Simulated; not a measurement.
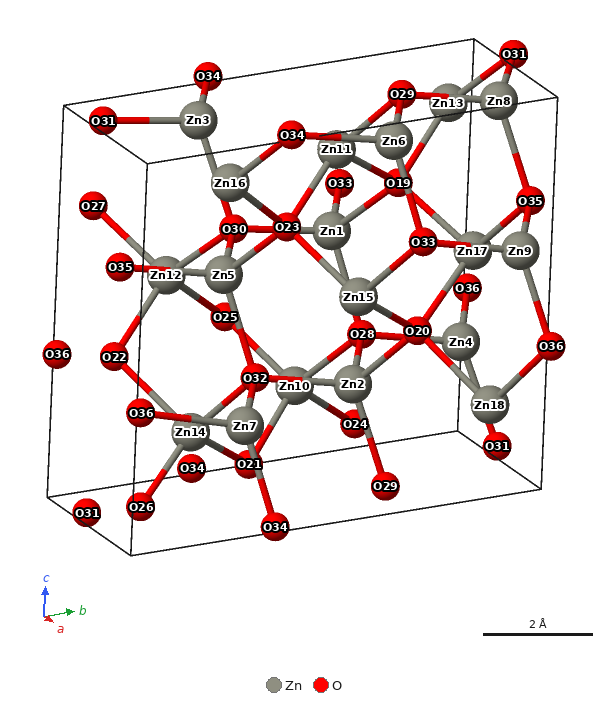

**Figure 1.** The input geometry (ball-and-stick view of the cell of the calculation, seen slightly off an axis; atoms are numbered from 1 in the order of the input). Near neighbours in the crystal (not all of them lie inside the picture): Zn has 4 O at 1.85 to 2.11 Å; O has 4 Zn at 1.85 to 2.11 Å.

**Geometry relaxation, with input and output: ZnO (part 1 of 3)**

System: ZnO (36 atoms in the cell).
Method: DFT PBEsol, scalar-relativistic, plane waves, PAW, no spin polarisation.

The structure derives from a Materials Project entry. It belongs to a series of runs on one base structure; here: the perfect supercell shaken and relaxed. Figures and captions count atoms from 1; the log counts them from 0 in places.

### Input
```yaml
crystal:
  lattice:
    - [0.0, 5.5954191282, 5.213936246]
    - [-4.8457751099, -2.7977095641, 5.213936246]
    - [4.8457751098, -2.7977095642, 5.213936246]
  atoms:
    - { symbol: Zn, position: [0.2717677777, 0.6131758188, 0.6162328116] }
    - { symbol: Zn, position: [0.6180760527, 0.6076114912, 0.2779851817] }
    - { symbol: Zn, position: [0.2726301256, 0.2741970288, 0.9558600421] }
    - { symbol: Zn, position: [0.2772988263, 0.9401278622, 0.2786655277] }
    - { symbol: Zn, position: [0.6135791526, 0.2803509496, 0.6122087563] }
    - { symbol: Zn, position: [0.9422895381, 0.6145841833, 0.946330985] }
    - { symbol: Zn, position: [0.9452356042, 0.2779522975, 0.276528548] }
    - { symbol: Zn, position: [0.61105814, 0.9381660907, 0.9436511948] }
    - { symbol: Zn, position: [0.943908188, 0.9362948635, 0.6110838521] }
    - { symbol: Zn, position: [0.2222990097, 0.5485025574, 0.2249960865] }
    - { symbol: Zn, position: [0.5609341596, 0.5556351356, 0.8768829944] }
    - { symbol: Zn, position: [0.2274649651, 0.2213213054, 0.5630313896] }
    - { symbol: Zn, position: [0.2311456718, 0.8949402799, 0.8893702976] }
    - { symbol: Zn, position: [0.5636656453, 0.2264323239, 0.2119794419] }
    - { symbol: Zn, position: [0.8934135251, 0.5545779089, 0.5507648297] }
    - { symbol: Zn, position: [0.8867578222, 0.2293718472, 0.8958394078] }
    - { symbol: Zn, position: [0.549481263, 0.9031681803, 0.558409831] }
    - { symbol: Zn, position: [0.8921155687, 0.8885572075, 0.2187123806] }
    - { symbol: O, position: [0.4071856897, 0.74306533, 0.7374007684] }
    - { symbol: O, position: [0.7345904468, 0.7362017828, 0.4097486151] }
    - { symbol: O, position: [0.3925623391, 0.4082192151, 0.0735066768] }
    - { symbol: O, position: [0.4004200448, 0.0655036452, 0.4078783868] }
    - { symbol: O, position: [0.7401084949, 0.4037278747, 0.7316435101] }
    - { symbol: O, position: [0.0730133295, 0.7313119926, 0.0744300532] }
    - { symbol: O, position: [0.0707708559, 0.4023060681, 0.4029837935] }
    - { symbol: O, position: [0.7300989713, 0.0758163232, 0.0719190834] }
    - { symbol: O, position: [0.0674632535, 0.068863907, 0.7423017368] }
    - { symbol: O, position: [0.3410989532, 0.6825703243, 0.3512315794] }
    - { symbol: O, position: [0.6715761073, 0.6867839055, 0.0119494821] }
    - { symbol: O, position: [0.3491473972, 0.3558734564, 0.6771256907] }
    - { symbol: O, position: [0.3422143378, 0.0263416228, 0.0074385587] }
    - { symbol: O, position: [0.6754573325, 0.3549126707, 0.345897868] }
    - { symbol: O, position: [0.0194777021, 0.6808719043, 0.6882801015] }
    - { symbol: O, position: [0.0119003115, 0.3486602081, 0.0165451329] }
    - { symbol: O, position: [0.67894281, 0.0117073051, 0.6866167479] }
    - { symbol: O, position: [0.0121835278, 0.0067865279, 0.3653602471] }
basis:
  ecutwfc: 420
  xc_grid: 2
kpoints:
  mp_grid: { grid: [2, 2, 2], shift: [0.5, 0.5, 0.5] }
hamiltonian:
  xc: pbesol
scf:
  occupations: { method: gaussian, width: 0.02 }
output:
  forces: true
  stress: false
  eigenvalues: true
relax:
  adjacent_minimum: "off"
  f_tol: 0.03
  max_steps: 25
```

Run on 8 threads of Arm Neoverse V1, 24 GiB of memory available, shared host.

Command:
```bash
dft run input.yaml --threads 8 --pin off --max-ram 16384MiB --backend cpu --events-out ev --progress --plain --runs-dir out
```

### What the program printed
```
Engine: dft, aarch64-unknown-linux-gnu
Pseudopotentials: kind: paw
Pseudopotential: Zn, paw, valence charge 12, recommended cutoff 420 eV (normal), Zn.paw
Pseudopotential: O, paw, valence charge 6, recommended cutoff 420 eV (normal), O.paw
Functional definition: PBEsol
  exchange = pbesol_x
  correlation = pbesol_c
Crystal: 36 atoms, lattice volume = 424.114 Å³
Basis set: ecut = 420 eV, 8291 PW (Γ), exchange–correlation on 108×108×108 points (8 copies of the dense FFT grid, shifted against one another)
Bands: 198, of which v1, the nominal top of the filled ones, is band 162 counted from 1 (161 counted from 0)
Symmetry: 1 space group operations
Space group: P1 (ITA 1), of the structure as read, at distance tolerance 7.5e-5 Å
k-points: 4 of 8 (time reversal used)
Non-local potential: Zn, projectors of the file, l = 0: 2, l = 1: 2, l = 2: 3, l = 3: 1
Non-local potential: O, projectors of the file, l = 0: 2, l = 1: 2, l = 2: 1
PAW form: soft (Blöchl's): semilocal exchange-correlation on the pseudo side does not see the compensation charge
PAW frozen core: Zn, regenerated for the run's functional, and the local potential with it (the file was generated under x = pbe(κ = 0.804, μ = 0.2195149727645171), c = pbe(β = 0.06672455060314922))
PAW frozen core: O, regenerated for the run's functional, and the local potential with it (the file was generated under x = pbe(κ = 0.804, μ = 0.2195149727645171), c = pbe(β = 0.06672455060314922))
PAW one-centre angular grid: Zn, 590 points (default); XC on 64 Gauss nodes
PAW one-centre angular grid: O, 110 points (default); XC on 64 Gauss nodes
Initial density: superposition of atomic densities (neutral atoms: chi_scale 0, normalization atom), corrected by the library's trained network
Initial wavefunctions: pseudopotential atomic-orbital guess
Functional: x = pbesol(κ = 0.804, μ = 0.12345679012345678), c = pbesol(β = 0.046)
SCF iter   1: F=—  HF=-69157.637285 eV  |F-HF|=—  |Δ(HF+E_count)|=         —  Δρ=1.57e-2  dr2=8.43e-1  ethr=1.77e-3  ⟨swp⟩=6.0  Hψ=2808  notcnv=0  defer=3
preconditioner: auto → Resta (q_TF=auto, 2.609 Å⁻¹)  ε∞=7.7  [insulator: Δε(μ)=1.861 eV  Ē_g=12.563 eV  σ=0.020 eV  W_gap=1.00  n_scr=130 (ndim 8)  ℏωp=32.5 eV  f_vac=0.033  D(μ)=0.00/eV (n_scr^D=0)  ε∞_Penn≈7.7]
SCF iter   2: F=—  HF=-69157.419934 eV  |F-HF|=—  |Δ(HF+E_count)|=   2.17e-1  Δρ=2.09e-3  dr2=9.73e-3  ethr=2.60e-4  ⟨swp⟩=2.8  Hψ=1538  notcnv=0  defer=121
SCF iter   3: F=—  HF=-69157.419603 eV  |F-HF|=—  |Δ(HF+E_count)|=   3.31e-4  Δρ=1.16e-3  dr2=4.49e-3  ethr=3.00e-6  ⟨swp⟩=1.0  Hψ=671  notcnv=0  defer=121
SCF iter   4: F=—  HF=-69157.419699 eV  |F-HF|=—  |Δ(HF+E_count)|=   9.57e-5  Δρ=4.32e-4  dr2=6.24e-4  ethr=1.39e-6  ⟨swp⟩=3.0  Hψ=1319  notcnv=0  defer=121
SCF iter   5: F=—  HF=-69157.419673 eV  |F-HF|=—  |Δ(HF+E_count)|=   2.61e-5  Δρ=1.57e-4  dr2=9.77e-5  ethr=1.93e-7  ⟨swp⟩=2.0  Hψ=1319  notcnv=0  defer=121
SCF iter   6: F=-69157.419729 eV  HF=-69157.419746 eV  |F-HF|=1.71e-5  |Δ(HF+E_count)|=   7.32e-5  Δρ=7.63e-5  dr2=1.80e-5  ethr=6.94e-9  ⟨swp⟩=10.0  Hψ=4305  notcnv=0
SCF 1 converged in 6 iterations: F = -69157.419729 eV  dr2 = 1.80e-5
  greatest PAW one-centre occupation: 0.987 electrons in one spin orbital (limit 2), on the Zn atom at site 7 (counted from 0), in its partial waves of l = 2
relax step   1: F+E_penalty+E_count = -69157.41972871 eV  Δ(F+E_penalty+E_count) = +0.000e0 eV  max|allowed force component| = 1.800e0 eV/Å  Δτ_max = 0.0000 Å  (6 SCF iters, dr2 threshold 2.25e-5 eV, accepted)
Initial density: handed on by an earlier stage of this run
Initial wavefunctions: those handed on with the density
iter 1 solved again at ethr=1.36e-5 eV; its pass at ethr=3.10e-3 eV (dr2=4.40e-2 eV) is discarded
SCF iter   1: F=—  HF=-69157.915343 eV  |F-HF|=—  |Δ(HF+E_count)|=         —  Δρ=4.98e-3  dr2=4.51e-2  ethr=1.36e-5  ⟨swp⟩=2.0  Hψ=2261  notcnv=0  defer=121
preconditioner: auto → Resta (q_TF=auto, 2.609 Å⁻¹)  ε∞=7.6  [insulator: Δε(μ)=1.973 eV  Ē_g=12.622 eV  σ=0.020 eV  W_gap=1.00  n_scr=130 (ndim 8)  ℏωp=32.5 eV  f_vac=0.029  D(μ)=0.00/eV (n_scr^D=0)  ε∞_Penn≈7.6]
SCF iter   2: F=—  HF=-69157.900520 eV  |F-HF|=—  |Δ(HF+E_count)|=   1.48e-2  Δρ=2.44e-3  dr2=1.10e-2  ethr=1.36e-5  ⟨swp⟩=3.0  Hψ=1283  notcnv=0  defer=121
SCF iter   3: F=—  HF=-69157.897164 eV  |F-HF|=—  |Δ(HF+E_count)|=   3.36e-3  Δρ=6.75e-4  dr2=1.46e-3  ethr=3.39e-6  ⟨swp⟩=2.0  Hψ=1270  notcnv=0  defer=121
SCF iter   4: F=—  HF=-69157.896809 eV  |F-HF|=—  |Δ(HF+E_count)|=   3.55e-4  Δρ=1.94e-4  dr2=2.11e-4  ethr=4.50e-7  ⟨swp⟩=2.0  Hψ=1314  notcnv=0  defer=121
SCF iter   5: F=—  HF=-69157.896833 eV  |F-HF|=—  |Δ(HF+E_count)|=   2.34e-5  Δρ=1.28e-4  dr2=7.07e-5  ethr=3.09e-8  ⟨swp⟩=9.0  Hψ=4006  notcnv=0
SCF iter   6: F=-69157.896806 eV  HF=-69157.896810 eV  |F-HF|=4.15e-6  |Δ(HF+E_count)|=   2.28e-5  Δρ=3.70e-5  dr2=1.02e-5  ethr=2.18e-8  ⟨swp⟩=6.0  Hψ=3162  notcnv=0
SCF 2 converged in 6 iterations: F = -69157.896806 eV  dr2 = 1.02e-5
relax step   2: F+E_penalty+E_count = -69157.89680575 eV  Δ(F+E_penalty+E_count) = -4.771e-1 eV  max|allowed force component| = 1.082e0 eV/Å  Δτ_max = 0.0590 Å  (6 SCF iters, dr2 threshold 1.00e-4 eV, accepted)
SCF iter   1: F=—  HF=-69158.443773 eV  |F-HF|=—  |Δ(HF+E_count)|=         —  Δρ=1.07e-2  dr2=2.31e-1  ethr=4.68e-4  ⟨swp⟩=4.0  Hψ=1910  notcnv=0  defer=121
preconditioner: auto → Resta (q_TF=auto, 2.609 Å⁻¹)  ε∞=7.6  [insulator: Δε(μ)=1.981 eV  Ē_g=12.630 eV  σ=0.020 eV  W_gap=1.00  n_scr=130 (ndim 8)  ℏωp=32.5 eV  f_vac=0.030  D(μ)=0.00/eV (n_scr^D=0)  ε∞_Penn≈7.6]
SCF iter   2: F=—  HF=-69158.353415 eV  |F-HF|=—  |Δ(HF+E_count)|=   9.04e-2  Δρ=5.10e-3  dr2=5.42e-2  ethr=7.13e-5  ⟨swp⟩=3.0  Hψ=1511  notcnv=0  defer=121
SCF iter   3: F=—  HF=-69158.333022 eV  |F-HF|=—  |Δ(HF+E_count)|=   2.04e-2  Δρ=1.19e-3  dr2=4.05e-3  ethr=1.67e-5  ⟨swp⟩=2.0  Hψ=1270  notcnv=0  defer=121
SCF iter   4: F=—  HF=-69158.331838 eV  |F-HF|=—  |Δ(HF+E_count)|=   1.18e-3  Δρ=3.79e-4  dr2=5.96e-4  ethr=1.25e-6  ⟨swp⟩=2.0  Hψ=1303  notcnv=0  defer=121
SCF iter   5: F=—  HF=-69158.332046 eV  |F-HF|=—  |Δ(HF+E_count)|=   2.08e-4  Δρ=1.92e-4  dr2=1.95e-4  ethr=1.84e-7  ⟨swp⟩=2.0  Hψ=1247  notcnv=0  defer=121
SCF iter   6: F=-69158.331994 eV  HF=-69158.332013 eV  |F-HF|=1.83e-5  |Δ(HF+E_count)|=   3.28e-5  Δρ=7.27e-5  dr2=3.54e-5  ethr=2.26e-8  ⟨swp⟩=9.0  Hψ=3761  notcnv=0
SCF 3 converged in 6 iterations: F = -69158.331994 eV  dr2 = 3.54e-5
  greatest PAW one-centre occupation: 0.987 electrons in one spin orbital (limit 2), on the Zn atom at site 9 (counted from 0), in its partial waves of l = 2
relax step   3: F+E_penalty+E_count = -69158.33199446 eV  Δ(F+E_penalty+E_count) = -4.352e-1 eV  max|allowed force component| = 1.847e-2 eV/Å  Δτ_max = 0.0831 Å  (6 SCF iters, dr2 threshold 7.32e-5 eV, accepted)
iter 1 solved again at ethr=1.10e-8 eV; its pass at ethr=3.10e-3 eV (dr2=3.56e-5 eV) is discarded
SCF iter   1: F=—  HF=-69158.332173 eV  |F-HF|=—  |Δ(HF+E_count)|=         —  Δρ=7.32e-5  dr2=3.56e-5  ethr=1.10e-8  ⟨swp⟩=1.0  Hψ=1856  notcnv=0
preconditioner: auto → Resta (q_TF=auto, 2.609 Å⁻¹)  ε∞=7.6  [insulator: Δε(μ)=1.975 eV  Ē_g=12.614 eV  σ=0.020 eV  W_gap=1.00  n_scr=130 (ndim 8)  ℏωp=32.5 eV  f_vac=0.030  D(μ)=0.00/eV (n_scr^D=0)  ε∞_Penn≈7.6]
SCF iter   2: F=—  HF=-69158.332009 eV  |F-HF|=—  |Δ(HF+E_count)|=   1.63e-4  Δρ=3.85e-5  dr2=1.70e-5  ethr=1.10e-8  ⟨swp⟩=3.0  Hψ=1319  notcnv=0
SCF iter   3: F=—  HF=-69158.332008 eV  |F-HF|=—  |Δ(HF+E_count)|=   1.01e-6  Δρ=2.85e-5  dr2=6.90e-6  ethr=5.25e-9  ⟨swp⟩=3.0  Hψ=1269  notcnv=0
SCF iter   4: F=—  HF=-69158.332008 eV  |F-HF|=—  |Δ(HF+E_count)|=   9.44e-7  Δρ=1.09e-5  dr2=4.12e-7  ethr=2.13e-9  ⟨swp⟩=2.0  Hψ=1247  notcnv=0
SCF iter   5: F=-69158.332007 eV  HF=-69158.332007 eV  |F-HF|=7.32e-9  |Δ(HF+E_count)|=   1.17e-7  Δρ=3.32e-6  dr2=5.88e-8  ethr=3.09e-11  ⟨swp⟩=6.8  Hψ=3541  notcnv=0
SCF 4 converged in 5 iterations: F = -69158.332007 eV  dr2 = 5.88e-8
relax step   4: F+E_penalty+E_count = -69158.33200738 eV  Δ(F+E_penalty+E_count) = -1.292e-5 eV  max|allowed force component| = 1.823e-2 eV/Å  Δτ_max = 0.0000 Å  (5 SCF iters, accepted)
```

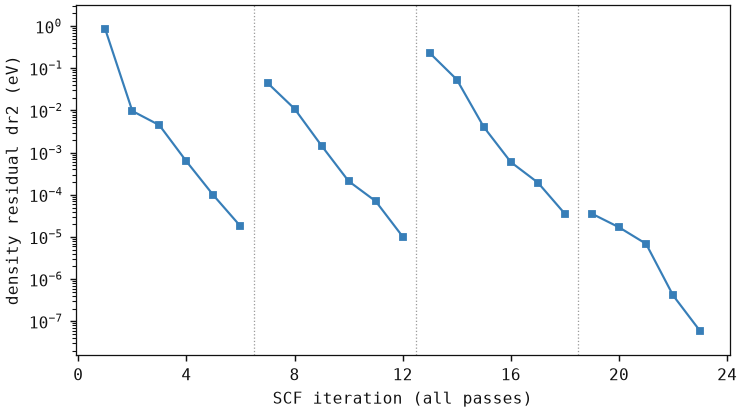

**Figure 2.** Convergence of the self-consistent field: density residual dr2 against the SCF iteration. The dotted lines part the SCF passes of the relaxation: geometry steps, rejected trials and re-solves on a re-selected basis. The passes take 6, 6, 6 and 5 iterations.

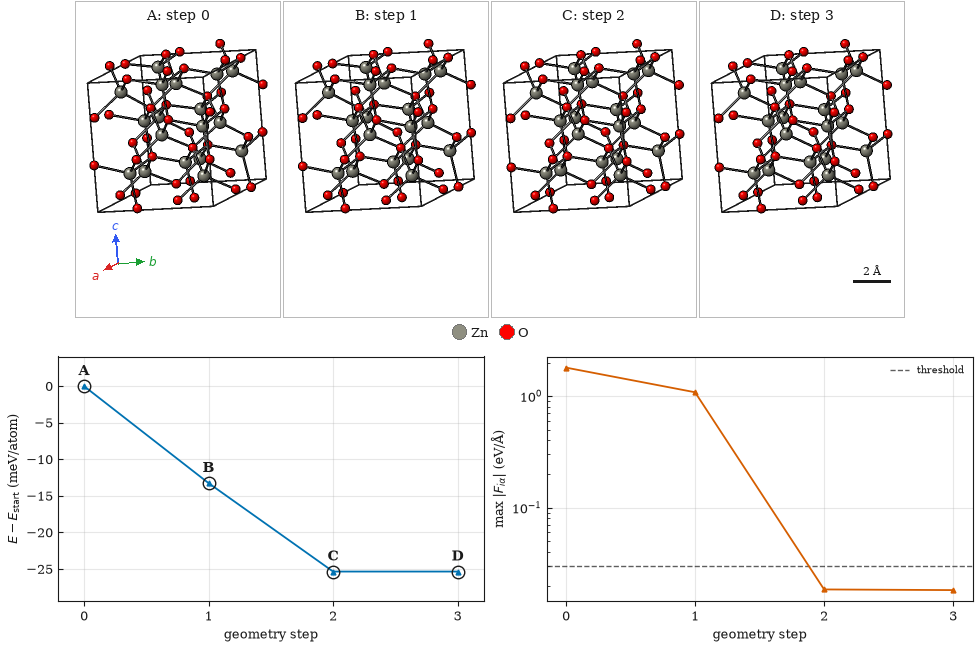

**Figure 3.** Frames of the relaxation (ball-and-stick view of the cell of the calculation, with bonded neighbours outside it, seen slightly off an axis) above the curves, on which the letters mark them (the first geometry is step 0 here and step 1 in the log).

The PBEsol relaxation behind this (36 atoms in its input) took 44 s of wall time on 8 threads of Arm Neoverse V1. The machine was shared, so the time is rough. The program was a development build.
